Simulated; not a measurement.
# KBr: what the settings do to the optical spectrum, part 2 of 2

Settings are changed, step by step, from a base run on KBr.

DFT, PBE, plane-wave PAW, default files, scalar-relativistic, independent-particle optical response without local fields.

So far. Step 3 (Spin-orbit coupling): ε∞ hardly moves (2.823 to 2.826), the least direct gap goes from 4.44 to 4.27 eV, the onset goes from 4.44 to 4.27 eV and the main peak, at 9.24 eV before, now lies at 7.08 eV (another peak of like height takes the lead), at 2.9 times the base run's time.

**6. Line width, 0.3 eV (continued)**

The Im ε has structure finer than the step of the table below, so its rows give means over 2 eV, whole bins alone (the curve runs from 0 to 29.3 eV). Peaks (eV: height): base run 7.1: 4.82, 9.2: 4.86, 14.9: 2.03, 20.8: 2.22, 22.2: 1.80; line width, 0.3 eV 7.1: 4.64, 9.3: 4.53, 14.8: 1.86, 20.8: 2.10.

The runs together. Table of Im ε by photon energy; means over each step:

```csv
photon energy (eV),base run,"line width, 0.3 eV"
2,0,0
4,0.120,0.123
6,1.91,1.91
8,3.10,3.12
10,3.06,3.02
12,0.812,0.822
14,0.986,0.978
16,0.686,0.699
18,0.818,0.813
20,1.29,1.28
22,1.27,1.28
24,0.425,0.430
26,0.292,0.286
28,0.140,0.140
```

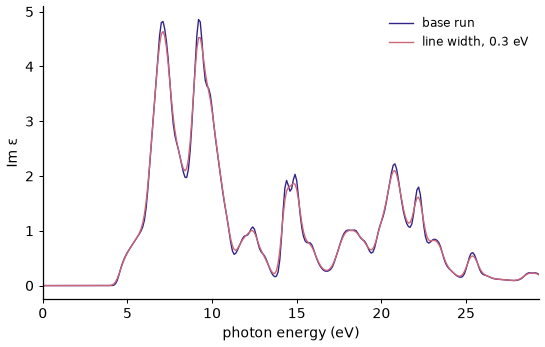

Im ε against photon energy.

ε∞ stays at 2.82, the least direct gap stays at 4.44 eV, the onset stays at 4.44 eV and the main peak, at 9.24 eV before, now lies at 7.09 eV (another peak of like height takes the lead), in 62 % of the base run's time.

**7. Line shape, Methfessel-Paxton**

File input.yaml:

```yaml
crystal:
  lattice:
    - [0.0, 3.3, 3.3]
    - [3.3, 0.0, 3.3]
    - [3.3, 3.3, 0.0]
  atoms:
    - { symbol: Br, position: [0.5, 0.5, 0.5] }
    - { symbol: K, position: [0.0, 0.0, 0.0] }
kpoints:
  mp_grid: { grid: [6, 6, 6] }
scf:
  occupations: { method: fixed }
hamiltonian:
  xc: pbe
  pseudopotentials: { kind: paw }
output:
  optics:
    e_range: [0, 40]
    de: 0.05
    sigma: 0.1
    scheme: methfessel_paxton
    nscf_kmesh: { grid: [8, 8, 8] }
    bands: auto
```

Command:

```bash
$ dft run input.yaml --threads 2 --pin off --max-ram 5120MiB --backend cpu --events-out ev --progress --plain --runs-dir out
```

Numbers of over 12 decimals in the logs are rounded to 6 here.

The program printed:

```text
[...]
Crystal: 2 atoms, lattice volume = 71.874 Å³
Basis set: ecut = 420 eV, 1411 PW (Γ)
Bands: 12, of which v1, the nominal top of the filled ones, is band 8 counted from 1 (7 counted from 0)
[...]
k-points: 16 of 216
[...]
SCF 1 converged in 10 iterations: F = -4324.496606 eV  dr2 = 4.06e-15
[...]
SCF converged after 10 iterations
Free energy (F): -4324.496606 eV
[...]
Fermi energy:    1.069191 eV
[...]
(head of the table of spectra)
# eps_inf(xx yy zz) = 2.822432 2.822432 2.822432
# eps_inf_bands = all
# eps_inf_summed_bands(xx yy zz) = 2.816248 2.816248 2.816248
# eps_inf_completed(xx yy zz) = 2.822432 2.822432 2.822432
# k_sum = mesh_cells
# eps2_relative_error = 0.0007
# eps_inf_relative_error = 0.0038
# f_sum_n_eff(xx yy zz) = 13.410687 13.410687 13.410687 of n_electrons = 16.000000
# f_sum_n_eff_momentum_only(xx yy zz) = 14.002980 14.002980 14.002980
# n_bands = 44
# n_bands_set_by = photon_energy
# valid_up_to_ev = 32.146581
# evaluated_top_ev = 63.600000
# all_electron_strengths = true
# band_completion = completed
# lanczos_steps = 6
# wanted_up_to_ev = 24.600000
# change_inside_cells = 0.0001 (estimated)
```

Run time: 9.2 s. Hardware: 2 threads of Intel Xeon Platinum 8375C at 2.90GHz (Ice Lake), shared host; peak memory 0.68 GiB.

This step gave:

* electronic dielectric constant ε∞, mean over x, y and z (by symmetry where fewer were run): 2.822
* absorption onset, first axis (α over 10⁴ cm⁻¹, or the direct gap if that lies higher): 4.438 eV
* main peak of Im epsilon, first axis: 9.260 eV
* centre of weight of the strongest loss peak in the window: 24.22 eV
* bands summed: 44
* spectra valid up to: 32.15 eV
* program's estimate of the k-sum error in Im epsilon: 0.07 %
* electrons in the f-sum: 13.41

The runs together. The Im ε by photon energy; read off at these points:

```csv
photon energy (eV),base run,"line shape, Methfessel-Paxton"
4.0,1.5e-4,0
5.0,0.606,0.610
6.0,1.19,1.10
7.0,4.80,5.15
8.0,2.49,2.56
9.0,4.05,3.94
9.2,4.86,5.23
9.3,4.81,5.31
10.0,3.24,3.30
11.0,1.00,1.08
12.0,0.914,0.922
13.0,0.579,0.585
14.0,0.472,0.124
15.0,1.92,2.23
16.0,0.659,0.661
17.0,0.294,0.273
18.0,1.01,1.03
19.0,0.812,0.856
20.0,1.17,1.17
20.8,2.22,2.32
21.0,1.95,1.93
22.0,1.55,1.61
22.2,1.80,1.83
23.0,0.828,0.865
24.0,0.308,0.301
25.0,0.301,0.236
26.0,0.205,0.191
27.0,0.114,0.116
28.0,0.0966,0.0927
29.0,0.229,0.222
```

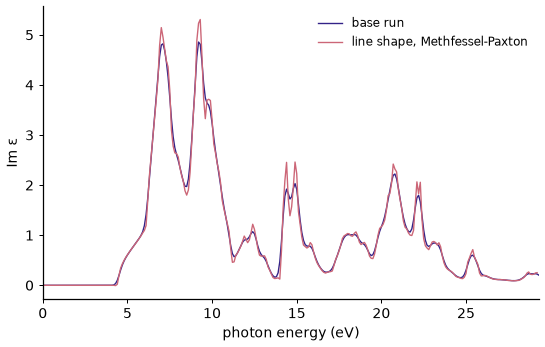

Im ε against photon energy.

ε∞ stays at 2.82, the least direct gap stays at 4.44 eV, the onset stays at 4.44 eV and the main peak goes from 9.24 to 9.26 eV, at about the same cost.

**8. The ladder**

Missteps, static runs and runs along another axis are left out of this table.

Times are for 2 threads of Intel Xeon Platinum 8375C at 2.90GHz (Ice Lake), shared host. Results by setting:

```csv
no.,run,"main peak of Im epsilon, first axis (eV)","electronic dielectric constant ε∞, mean over x, y and z (by symmetry where fewer were run)","absorption onset, first axis (α over 10⁴ cm⁻¹, or the direct gap if that lies higher) (eV)",time,memory (GiB)
1,spectrum,9.237,2.823,4.435,11 s,0.58
2,spin-orbit coupling,7.082,2.826,4.275,32 s,1.0
3,functional LDA,6.740,2.954,4.031,9 s,0.6
4,"line width, 0.3 eV",7.088,2.824,4.435,6.9 s,0.56
5,"line shape, Methfessel-Paxton",9.260,2.822,4.438,9.2 s,0.68
```

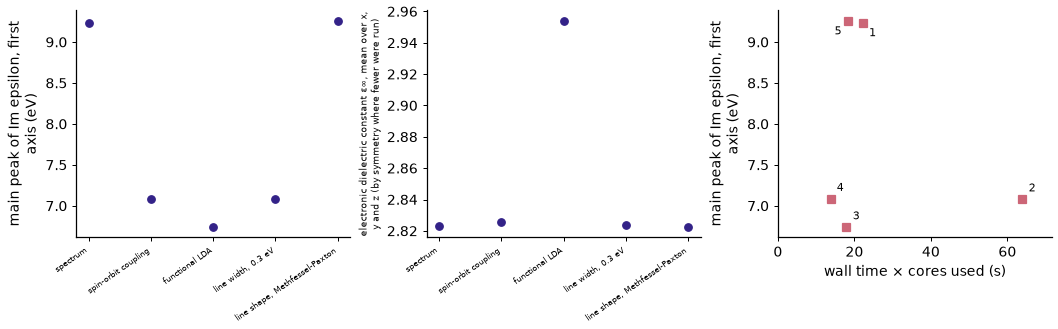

The series as plots; the last panel sets the first result against cost, with the runs numbered as in the table.

**9. Summary of results**

```json
{"electronic dielectric constant ε∞, mean over x, y and z (by symmetry where fewer were run) (independent particles)": "2.82", "absorption onset, first axis (α over 10⁴ cm⁻¹, or the direct gap if that lies higher)": "4.44 eV", "main peak of Im epsilon, first axis": "9.24 eV", "centre of weight of the strongest loss peak in the window, first axis": "24.2 eV"}
```

In words: ε∞, missteps apart, moves most in “functional LDA” (+5 %). It changes by under 1 % in “spin-orbit coupling”, “line width, 0.3 eV” and “line shape, Methfessel-Paxton”. Lines 0.2 eV wide carry a tail of absorption under the direct gap, past the threshold already at 4.38 eV. Excitons and phonon-assisted transitions are missing, and so are local fields; PBE gaps are as a rule too small, which pulls the onset down and ε∞ up. In the base run ε includes the program's bounded estimate of what the bands above those summed add.

[Logs are printed without paths, hosts, clocks, repeated set-up lines and the standing remarks that a program may print on its own settings, such as how far it seeks lower states.]

[Hosts, paths, dates, database ids (printed as entryN), source tags and the programs' standing remarks are cut or masked in the printed files.]
